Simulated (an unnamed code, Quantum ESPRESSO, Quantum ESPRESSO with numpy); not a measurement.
# Quantum ESPRESSO and the unnamed code on the carriers of CaS (Oldhamite), part 3 of 4

How far can the band-edge numbers of CaS (Oldhamite) be trusted? Compute them twice, with different programs.

Quantum ESPRESSO 7.5 and the unnamed code; DFT PBE, scalar-relativistic, plane waves, GBRV ultrasoft pseudopotentials (the session's first sound run).

So far. Step 2 (Ground state, Quantum ESPRESSO): At this level the gap is 2.35 eV on the k-mesh of the self-consistent run, which can miss the band edges. Step 4 (Effective masses, Quantum ESPRESSO): The refined gap is 2.355 eV, within a few meV of the value on the ground-state mesh. The valence top is threefold here, which spin–orbit coupling would split.

The database entry behind the starting cell differs from later determinations by our own check (0.1 to 0.3 % short, probably kX units), so it need not match the best structure at ambient conditions.

## Step 6: Deformation potentials, Quantum ESPRESSO

Levels of different cells share no zero. Differences between bands need none; single edges are taken against the potential at the nuclei and a deep semicore band.

This step gave:

| Quantity | Value |
| --- | --- |
| bulk modulus | 60.3 GPa |
| conduction volume potential | 5.813 eV, from the deepest semicore band |
| valence volume potential | 3.555 eV, from the deepest semicore band |
| C11 | 131.3 GPa |
| C12 | 24.7 GPa |
| C44 | 33.8 GPa |
| shear deformation potential b | -0.249 eV (Bir-Pikus, valence band at Γ) |
| shear deformation potential d | -2.968 eV (Bir-Pikus, valence band at Γ) |
| Ξu of the X valleys | 0.546 eV, Herring-Vogt Xi_u of that conduction valley |
| effective acoustic potentials | 5.83, 5.01 eV, electrons and holes, as the scattering model takes them: the volume part, with a shear part where a uniaxial potential or b and d were obtained; below cubic symmetry the r.m.s. over the strain directions that were run, each counted once |
| volume deformation potential of the gap | 2.259 eV, dE_gap/dlnV |
| pressure coefficient of the gap | -37.4 meV/GPa |

Central differences at +-0.01; hydro per unit volume strain; trig: xy = yz = xz; mean over a degenerate set; potential at the nuclei: smooth potential under a Gaussian of 0.2 Å, mean over atoms; neither reference gives absolute potentials. Deformation, by row:

```csv
strain,band,point,kx (Å⁻¹),ky (Å⁻¹),kz (Å⁻¹),"dE/d(strain), from the electrostatic potential at the nuclei (eV)",the same from the deepest semicore band (eV),lowest branch less the mean (eV),highest branch less the mean (eV)
hydro,conduction,X,-1.105,0,0,4.359,5.813,-,-
hydro,valence,Γ,0,0,0,2.1,3.555,0,0
zz,conduction,X,-1.105,0,0,4.177,5.634,-,-
zz,conduction,X,0,0,-1.105,4.724,6.18,-,-
zz,valence,Γ,0,0,0,2.099,3.556,-0.499,0.249
trig,conduction,X,-1.105,0,0,-0.019,-0.015,-,-
trig,valence,Γ,0,0,0,0.004,0.008,-10.28,5.14
```

One per cent more volume, by uniform scaling, moves the gap of 2.35 eV by +23 meV.

## Step 7: Zone-centre phonons and dielectric response, Quantum ESPRESSO

Polar scattering is set by the two dielectric constants and the longitudinal optical modes, which linear response at the zone centre gives.

This step: DFT PBE, scalar-relativistic, plane waves, GBRV ultrasoft pseudopotentials (Quantum ESPRESSO 7.5).

File ph.in:

```
phonons
&INPUTPH
  prefix = 'x'
  outdir = './tmp'
  fildyn = 'g.dyn'
  tr2_ph = 1.0d-16
  epsil  = .true.
/
0.000000000 0.000000000 0.000000000
```

File scf.in:

```
&CONTROL
  calculation = 'scf'
  prefix      = 'x'
  outdir      = './tmp'
  pseudo_dir  = './pseudo'
  tprnfor     = .true.
  tstress     = .true.
/
&SYSTEM
  ibrav       = 0
  nat         = 2
  ntyp        = 2
  ecutwfc     = 40.0
  ecutrho     = 240.0
  occupations = 'fixed'
  nbnd        = 10
/
&ELECTRONS
  conv_thr         = 1.0d-12
  mixing_beta      = 0.7
  electron_maxstep = 100
/
ATOMIC_SPECIES
 Ca     40.0780  Ca.upf
 S      32.0600  S.upf
CELL_PARAMETERS angstrom
     0.000000000    2.843000000    2.843000000
     2.843000000    0.000000000    2.843000000
     2.843000000    2.843000000    0.000000000
ATOMIC_POSITIONS crystal
 Ca     0.000000000   0.000000000   0.000000000
 S      0.500000000   0.500000000   0.500000000
K_POINTS automatic
 8 8 8 0 0 0
```

The run is started by

```bash
$ OMP_NUM_THREADS=1 mpirun -n 4 ph.x -nk 4 -in ph.in > ph.out
```

The program printed:

```text
[banner, memory and clock lines left out]
Program PHONON v.7.5

     ./tmp/x.save/

     IMPORTANT: XC functional enforced from input :
     Exchange-correlation= PBE
                           (   1   4   3   4   0   0   0)
     Any further DFT definition will be discarded
     Please, verify this is what you really want

     G-vector sticks info

     Check: negative core charge=   -0.000001
     Reading collected, re-writing distributed wavefunctions in ./tmp/

     Number and degeneracy of irreps per q-point
       N         xq(1)         xq(2)         xq(3)   N irreps
       1   0.000000000   0.000000000   0.000000000       2
        3   3

     Calculation of q =    0.0000000   0.0000000   0.0000000

     phonons

     bravais-lattice index     =            0
     lattice parameter (alat)  =       7.5979  a.u.
     unit-cell volume          =     310.1396 (a.u.)^3
     number of atoms/cell      =            2
     number of atomic types    =            2
     kinetic-energy cut-off    =      40.0000  Ry
     charge density cut-off    =     240.0000  Ry
     convergence threshold     =      1.0E-16
     beta                      =       0.7000
     number of iterations used =            4
     Exchange-correlation= PBE
                           (   1   4   3   4   0   0   0)

     celldm(1)=    7.59785  celldm(2)=    0.00000  celldm(3)=    0.00000
     celldm(4)=    0.00000  celldm(5)=    0.00000  celldm(6)=    0.00000

     crystal axes: (cart. coord. in units of alat)
               a(1) = (  0.0000  0.7071  0.7071 )
               a(2) = (  0.7071  0.0000  0.7071 )
               a(3) = (  0.7071  0.7071  0.0000 )

     reciprocal axes: (cart. coord. in units 2 pi/alat)
               b(1) = ( -0.7071  0.7071  0.7071 )
               b(2) = (  0.7071 -0.7071  0.7071 )
               b(3) = (  0.7071  0.7071 -0.7071 )

     Atoms inside the unit cell:

     Cartesian axes

     site n.  atom      mass           positions (alat units)
        1  Ca     40.0780   tau(    1) = (    0.00000    0.00000    0.00000  )
        2  S      32.0600   tau(    2) = (    0.70711    0.70711    0.70711  )

     Computing dynamical matrix for
                    q = (   0.0000000   0.0000000   0.0000000 )

     49 Sym.Ops. (with q -> -q+G )

     G cutoff =  350.9401  (  19579 G-vectors)     FFT grid: ( 40, 40, 40)
     G cutoff =  233.9600  (  10657 G-vectors)  smooth grid: ( 32, 32, 32)
     number of k points=    29
                       cart. coord. in units 2pi/alat
        k(    1) = (   0.0000000   0.0000000   0.0000000), wk =   0.0039062
        k(    2) = (   0.0883883   0.0883883  -0.0883883), wk =   0.0312500
        k(    3) = (   0.1767767   0.1767767  -0.1767767), wk =   0.0312500
        k(    4) = (   0.2651650   0.2651650  -0.2651650), wk =   0.0312500
        k(    5) = (  -0.3535534  -0.3535534   0.3535534), wk =   0.0156250
        k(    6) = (   0.1767767   0.0000000   0.0000000), wk =   0.0234375
        k(    7) = (   0.2651650   0.0883883  -0.0883883), wk =   0.0937500
        k(    8) = (   0.3535534   0.1767767  -0.1767767), wk =   0.0937500
        k(    9) = (  -0.2651650  -0.4419417   0.4419417), wk =   0.0937500
        k(   10) = (  -0.1767767  -0.3535534   0.3535534), wk =   0.0937500
        k(   11) = (  -0.0883883  -0.2651650   0.2651650), wk =   0.0937500
        k(   12) = (   0.0000000  -0.1767767   0.1767767), wk =   0.0468750
        k(   13) = (   0.3535534   0.0000000   0.0000000), wk =   0.0234375
        k(   14) = (   0.4419417   0.0883883  -0.0883883), wk =   0.0937500
        k(   15) = (  -0.1767767  -0.5303301   0.5303301), wk =   0.0937500
        k(   16) = (  -0.0883883  -0.4419417   0.4419417), wk =   0.0937500
[...]
k(   22) = (   0.3535534   0.1767767   0.0000000), wk =   0.0937500
        k(   23) = (  -0.2651650  -0.4419417   0.6187184), wk =   0.1875000
        k(   24) = (  -0.1767767  -0.3535534   0.5303301), wk =   0.0937500
        k(   25) = (  -0.1767767  -0.5303301   0.7071068), wk =   0.0937500
        k(   26) = (  -0.0883883  -0.4419417   0.6187184), wk =   0.1875000
        k(   27) = (   0.0000000  -0.3535534   0.5303301), wk =   0.0937500
        k(   28) = (  -0.7071068   0.1767767  -0.0000000), wk =   0.0468750
        k(   29) = (  -0.7071068   0.3535534   0.0000000), wk =   0.0234375

     PseudoPot. # 1 for Ca read from file:
     ./pseudo/Ca.upf
     Pseudo is Ultrasoft + core correction, Zval = 10.0
     Using radial grid of  845 points,  6 beta functions with:
                l(1) =   0
                l(2) =   0
                l(3) =   1
                l(4) =   1
                l(5) =   2
                l(6) =   2
     Q(r) pseudized with  8 coefficients,  rinner =    1.500   1.500   1.500
                                                       1.500   1.500

     PseudoPot. # 2 for S  read from file:
     ./pseudo/S.upf
     Pseudo is Ultrasoft + core correction, Zval =  6.0
     Using radial grid of  907 points,  6 beta functions with:
                l(1) =   0
                l(2) =   0
                l(3) =   1
                l(4) =   1
                l(5) =   2
                l(6) =   2
     Q(r) pseudized with  8 coefficients,  rinner =    1.300   1.300   1.300
                                                       1.300   1.300

     Mode symmetry, O_h (m-3m)  point group:

     Electric field:
     Dielectric constant
     Born effective charges as d Force / d E

     Atomic displacements:
     There are    2 irreducible representations

     Representation     1      3 modes -  To be done

     Representation     2      3 modes -  To be done

     Alpha used in Ewald sum =   2.4000

     Electric Fields Calculation

      thresh= 1.000E-02 alpha_mix =  0.700 |ddv_scf|^2 =  2.308E-07

      thresh= 4.804E-05 alpha_mix =  0.700 |ddv_scf|^2 =  3.103E-08

      thresh= 1.762E-05 alpha_mix =  0.700 |ddv_scf|^2 =  1.080E-09

      thresh= 3.287E-06 alpha_mix =  0.700 |ddv_scf|^2 =  7.200E-11

      thresh= 8.485E-07 alpha_mix =  0.700 |ddv_scf|^2 =  3.627E-13

      thresh= 6.022E-08 alpha_mix =  0.700 |ddv_scf|^2 =  2.197E-15

      thresh= 4.687E-09 alpha_mix =  0.700 |ddv_scf|^2 =  1.294E-16

      thresh= 1.137E-09 alpha_mix =  0.700 |ddv_scf|^2 =  1.204E-18

     End of electric fields calculation

          Dielectric constant in cartesian axis

          (       5.025649376       0.000000000       0.000000000 )
          (       0.000000000       5.025649376       0.000000000 )
          (       0.000000000      -0.000000000       5.025649376 )

          Effective charges (d Force / dE) in cartesian axis without acoustic sum rule applied (asr)

           atom    1  Ca    Mean Z*:        2.36284
      Ex  (        2.36284       -0.00000       -0.00000 )
      Ey  (       -0.00000        2.36284       -0.00000 )
      Ez  (       -0.00000       -0.00000        2.36284 )
           atom    2  S     Mean Z*:       -2.36500
      Ex  (       -2.36500        0.00000        0.00000 )
      Ey  (        0.00000       -2.36500       -0.00000 )
      Ez  (        0.00000        0.00000       -2.36500 )

          Effective charges Sum: Mean:       -0.00216
             -0.00216       -0.00000        0.00000
             -0.00000       -0.00216       -0.00000
              0.00000       -0.00000       -0.00216

          Effective charges (d Force / dE) in cartesian axis with asr applied:
           atom    1  Ca    Mean Z*:        2.36392
      E*x (        2.36392       -0.00000       -0.00000 )
      E*y (       -0.00000        2.36392       -0.00000 )
      E*z (       -0.00000       -0.00000        2.36392 )
           atom    2  S     Mean Z*:       -2.36392
      E*x (       -2.36392        0.00000        0.00000 )
      E*y (        0.00000       -2.36392        0.00000 )
      E*z (        0.00000        0.00000       -2.36392 )

     Representation #   1 modes #   1   2   3

     Self-consistent Calculation

      thresh= 1.000E-02 alpha_mix =  0.700 |ddv_scf|^2 =  1.876E-07

      thresh= 4.332E-05 alpha_mix =  0.700 |ddv_scf|^2 =  2.759E-08

      thresh= 1.661E-05 alpha_mix =  0.700 |ddv_scf|^2 =  3.603E-10

      thresh= 1.898E-06 alpha_mix =  0.700 |ddv_scf|^2 =  1.809E-11

      thresh= 4.253E-07 alpha_mix =  0.700 |ddv_scf|^2 =  1.523E-13

      thresh= 3.902E-08 alpha_mix =  0.700 |ddv_scf|^2 =  7.611E-16

      thresh= 2.759E-09 alpha_mix =  0.700 |ddv_scf|^2 =  6.212E-17

     End of self-consistent calculation

     Convergence has been achieved

     Representation #   2 modes #   4   5   6

     Self-consistent Calculation

      thresh= 1.000E-02 alpha_mix =  0.700 |ddv_scf|^2 =  1.172E-06

      thresh= 1.083E-04 alpha_mix =  0.700 |ddv_scf|^2 =  1.717E-07

      thresh= 4.144E-05 alpha_mix =  0.700 |ddv_scf|^2 =  1.152E-09

      thresh= 3.395E-06 alpha_mix =  0.700 |ddv_scf|^2 =  6.506E-11

      thresh= 8.066E-07 alpha_mix =  0.700 |ddv_scf|^2 =  8.852E-13

      thresh= 9.409E-08 alpha_mix =  0.700 |ddv_scf|^2 =  4.124E-15

      thresh= 6.422E-09 alpha_mix =  0.700 |ddv_scf|^2 =  3.254E-16

      thresh= 1.804E-09 alpha_mix =  0.700 |ddv_scf|^2 =  5.921E-19

     End of self-consistent calculation

     Convergence has been achieved

     Number of q in the star =    1
     List of q in the star:
          1   0.000000000   0.000000000   0.000000000

          Dielectric constant in cartesian axis

          (       5.025649376       0.000000000       0.000000000 )
          (       0.000000000       5.025649376       0.000000000 )
          (       0.000000000      -0.000000000       5.025649376 )

          Effective charges (d Force / dE) in cartesian axis without acoustic sum rule applied (asr)

           atom    1  Ca    Mean Z*:        2.36284
      Ex  (        2.36284       -0.00000       -0.00000 )
      Ey  (       -0.00000        2.36284       -0.00000 )
      Ez  (       -0.00000       -0.00000        2.36284 )
           atom    2  S     Mean Z*:       -2.36500
      Ex  (       -2.36500        0.00000        0.00000 )
      Ey  (        0.00000       -2.36500       -0.00000 )
      Ez  (        0.00000        0.00000       -2.36500 )

          Effective charges Sum: Mean:       -0.00216
             -0.00216       -0.00000        0.00000
             -0.00000       -0.00216       -0.00000
              0.00000       -0.00000       -0.00216

          Effective charges (d Force / dE) in cartesian axis with asr applied:
           atom    1  Ca    Mean Z*:        2.36392
      E*x (        2.36392       -0.00000       -0.00000 )
      E*y (       -0.00000        2.36392       -0.00000 )
      E*z (       -0.00000       -0.00000        2.36392 )
           atom    2  S     Mean Z*:       -2.36392
      E*x (       -2.36392        0.00000        0.00000 )
      E*y (        0.00000       -2.36392        0.00000 )
      E*z (        0.00000        0.00000       -2.36392 )

     Diagonalizing the dynamical matrix

     q = (    0.000000000   0.000000000   0.000000000 )

 **************************************************************************
     freq (    1) =      -0.202240 [THz] =      -6.745993 [cm-1]
     freq (    2) =      -0.202240 [THz] =      -6.745993 [cm-1]
     freq (    3) =      -0.202240 [THz] =      -6.745993 [cm-1]
     freq (    4) =       6.629058 [THz] =     221.121586 [cm-1]
     freq (    5) =       6.629058 [THz] =     221.121586 [cm-1]
     freq (    6) =       6.629058 [THz] =     221.121586 [cm-1]
 **************************************************************************

     Mode symmetry, O_h (m-3m)  point group:

     freq (   1-   3) =         -6.7  [cm-1]   --> T_1u G_15  G_4- I
     freq (   4-   6) =        221.1  [cm-1]   --> T_1u G_15  G_4- I
```

Numbers from this step:

* Γ frequencies: -6.75, -6.75, -6.75, 221.1, 221.1, 221.1 cm⁻¹ (negative: imaginary), no sum rule, no LO-TO term
* Γ symmetry: T_1u G_15 G_4- I, T_1u G_15 G_4- I, T_1u G_15 G_4- I, T_1u G_15 G_4- I, T_1u G_15 G_4- I, T_1u G_15 G_4- I

ε∞:

```
5.03 0.00 0.00
0.00 5.03 0.00
0.00 0.00 5.03
```

Born charge (rows field, columns displacement), before the sum rule (e), principal values of the symmetric part by kind of site:

```csv
atom,atoms with these values,low,middle,high,mean
Ca1,1,2.36,2.36,2.36,2.36
S2,1,-2.37,-2.37,-2.37,-2.37
```

In full for Ca1:

```
2.36 0.00 0.00
0.00 2.36 0.00
0.00 0.00 2.36
```

Normalised displacements of the dynamical-matrix file; no sum rule. The modes at Γ (shares of kinetic energy by element, %) (negative means imaginary):

```csv
mode,frequency (cm⁻¹),symmetry,Ca %,S %
1,-6.7,T_1u G_15 G_4- I,55,45
2,-6.7,T_1u G_15 G_4- I,55,45
3,-6.7,T_1u G_15 G_4- I,55,45
4,221.1,T_1u G_15 G_4- I,45,55
5,221.1,T_1u G_15 G_4- I,45,55
6,221.1,T_1u G_15 G_4- I,45,55
```

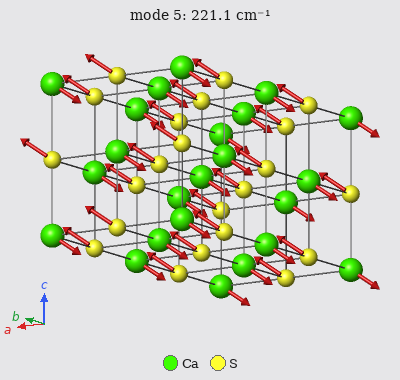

Displacement patterns of mode 5 at Γ; arrows are exaggerated. 1×2×1 conventional cells are drawn. Some periodic images of atoms are drawn too.

## Step 8: Modes, infrared intensities and the static constant, Quantum ESPRESSO

The dynamical matrix is diagonalised with the sum rule, and the modes' dipoles give the ionic part of the static constant.

File dynmat.in:

```
&INPUT
  fildyn = 'g.dyn'
  asr    = 'simple'
  fileig = 'dynmat.eig'
  lperm  = .true.
/
```

The run is started by

```bash
$ dynmat.x -in dynmat.in > dynmat.out
```

The program printed:

```text
[banner, memory and clock lines left out]
Program DYNMAT v.7.5

     Reading Dynamical Matrix from file g.dyn
     ...Force constants read
     ...epsilon and Z* read
     A direction for q was not specified:TO-LO splitting will be absent

     Polarizability (A^3 units)
     multiply by 0.427007 for Clausius-Mossotti correction
        14.722673    0.000000    0.000000
         0.000000   14.722673   -0.000000
         0.000000    0.000000   14.722673

     IR activities are in (D/A)^2/amu units

# mode   [cm-1]    [THz]      IR
    1     -0.00   -0.0000    0.0000
    2     -0.00   -0.0000    0.0000
    3     -0.00   -0.0000    0.0000
    4    221.27    6.6334    7.2382
    5    221.27    6.6334    7.2382
    6    221.27    6.6334    7.2382

Electronic dielectric permittivity tensor (relative, adimensional)
         5.025649    0.000000    0.000000
         0.000000    5.025649   -0.000000
         0.000000    0.000000    5.025649

 ... with zone-center polar mode contributions
        11.886696    0.000000    0.000000
         0.000000   11.886696    0.000000
         0.000000    0.000000   11.886696
```

Numbers from this step:

```
frequencies : 0, 0, 0, 221.3, 221.3, 221.3 cm⁻¹
```

Unit eigenvectors of the mass-weighted matrix after the sum rule; no LO-TO term. The modes at Γ (shares of kinetic energy by element, %):

```csv
mode,frequency (cm⁻¹),symmetry,Ca %,S %
1,0.0,T_1u G_15 G_4- I,56,44
2,0.0,T_1u G_15 G_4- I,56,44
3,0.0,T_1u G_15 G_4- I,56,44
4,221.3,T_1u G_15 G_4- I,44,56
5,221.3,T_1u G_15 G_4- I,44,56
6,221.3,T_1u G_15 G_4- I,44,56
```

Each mode apart, no LO-TO term. Infrared lines, with heights relative to the strongest:

```csv
position (cm⁻¹),lines merged,label,"IR intensity, relative"
221,3,T_1u G_15 G_4- I,100
```

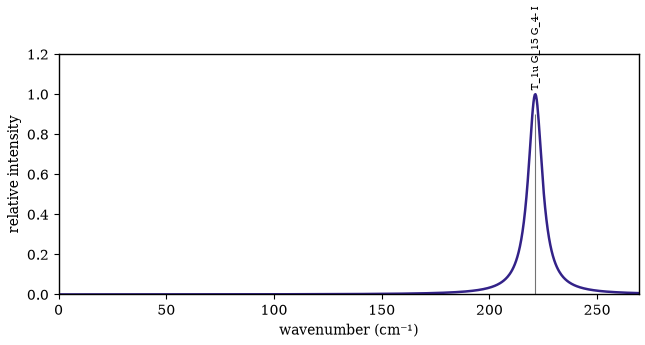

The infrared spectrum, broadened with Lorentzians of width 8 cm⁻¹; bars mark the lines.

ε₀ (ions relaxed, fixed cell):

```
11.89  0.00  0.00
 0.00 11.89  0.00
 0.00  0.00 11.89
```

[end of part 3 of 4]

[Launcher and loader lines and one remark on files are left out of these logs.]

[Logs are printed without paths, hosts, clocks, repeated set-up lines and the standing remarks that a program may print on its own settings, such as how far it seeks lower states.]

[Hosts, paths, dates, database ids (printed as entryN), source tags and the programs' standing remarks are cut or masked in the printed files.]
